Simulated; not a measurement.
# YVO₄: Seebeck coefficient, conductivity and power factor with electrons

YVO₄ (space group I4₁/amd, No. 141), with a = 7.100 Å and c = 6.270 Å, at 600 K. The bands were computed in the unnamed code with r²SCAN and spin–orbit coupling on 8 × 8 × 8 k-points. Transport follows from them with one relaxation time τ for all states and with bands that stay as they are when carriers are added. The cell is the measured one.

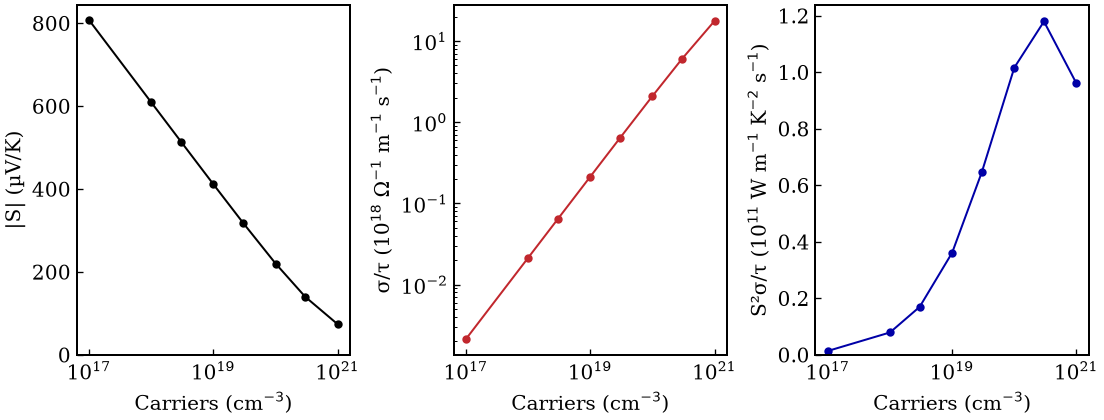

|S| falls with doping while the conductivity rises, so their combination S²σ has a best doping. Of the dopings shown, 3 × 10²⁰ cm⁻³ gives the largest S²σ/τ, 1.18 × 10¹¹ W m⁻¹ K⁻² s⁻¹, with |S| = 140 µV/K. To turn this into a power factor one needs τ, which these bands don't give: with τ = 10 fs it would be 12 µW cm⁻¹ K⁻². Whether the crystal can be doped that far is another question.

Measured cost of this study's runs, whether or not they are used above (unnamed code, r2SCAN, spin-orbit, YVO4, 12 atoms, k-mesh 6×6×6, cutoff 500 eV), all on 4 threads of Intel Xeon at 2.50GHz (Skylake/Cascade Lake), shared host:

| run | dense mesh | wall time |
| --- | --- | --- |
| SCF | – | 2.2 min |
| SCF, dense-mesh levels and bands, from a saved state | 8×8×8 | 7.6 min |
| SCF and states at listed k-points, from a saved state | – | 8 min |

Each time is that of one step. Some steps read the files of earlier runs, which need not all be listed here.
